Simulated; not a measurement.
System: HfO₂, space group P4_2/nmc (No. 137).

The given structure:
```xyz
6
Lattice="3.5052 0.0000 0.0000 0.0000 3.5052 0.0000 0.0000 0.0000 5.2562" Properties=species:S:1:pos:R:3 pbc="T T T"
Hf    1.7526    1.7526    2.6281
Hf    0.0000    0.0000    0.0000
O     0.0000    1.7526    3.6677
O     1.7526    0.0000    4.2166
O     1.7526    0.0000    1.5885
O     0.0000    1.7526    1.0396
```

Method: Born effective charges by linear response at the zone centre, in units of the proton charge, Cartesian axes of the given cell; DFT, r2SCAN, plane waves, PAW. Level: r2SCAN, no spin polarisation.

periodic directions 3; potentials PAW; wave cutoff 500 eV; k mesh 6×6×4.

What does the calculation give for the mean Born effective charge of each atom? The cases: Hf 1; Hf 2; O 1; O 2; O 3; O 4.

Hf 1 and Hf 2 share the largest size, 5.27 e, and the charges add up to 0.00 e. O 1, O 2, O 3 and O 4 are equally anisotropic; for O 1: its diagonal components run from −3.41 to −2.04 e.

```tsv
atom	mean Born effective charge (e)	Born charge xx (e)	Born charge zz (e)
Hf 1	5.274	5.444	4.934
Hf 2	5.274	5.444	4.934
O 1	-2.637	-3.406	-2.467
O 2	-2.637	-3.406	-2.467
O 3	-2.637	-2.038	-2.467
O 4	-2.637	-2.038	-2.467
```

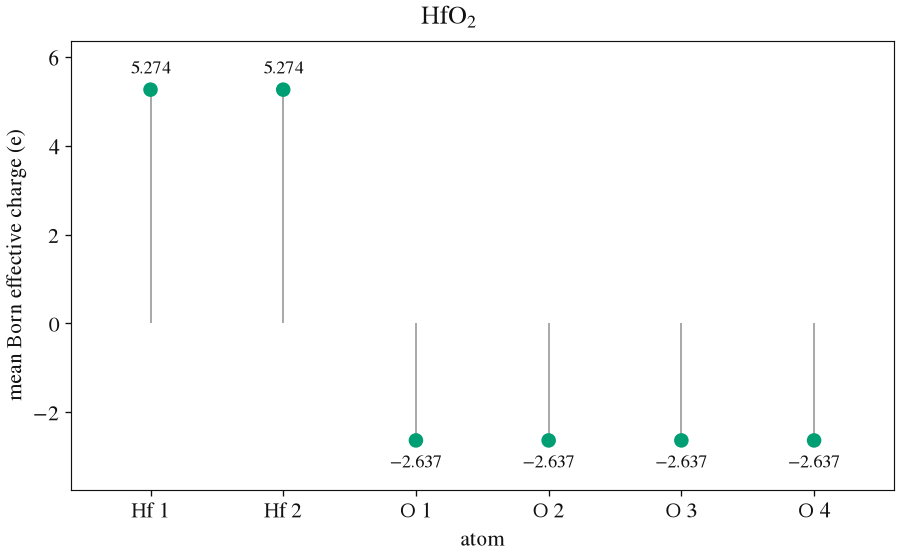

Keep in mind: empty bands loosely converged; reference bands not vouched for.

Cost: the run behind this (6 atoms in its input) took 42 s (wall time) on one NVIDIA H100 GPU, with 2 threads of AMD EPYC 7R13 (Zen 3). The host was shared, and the program was a development build.
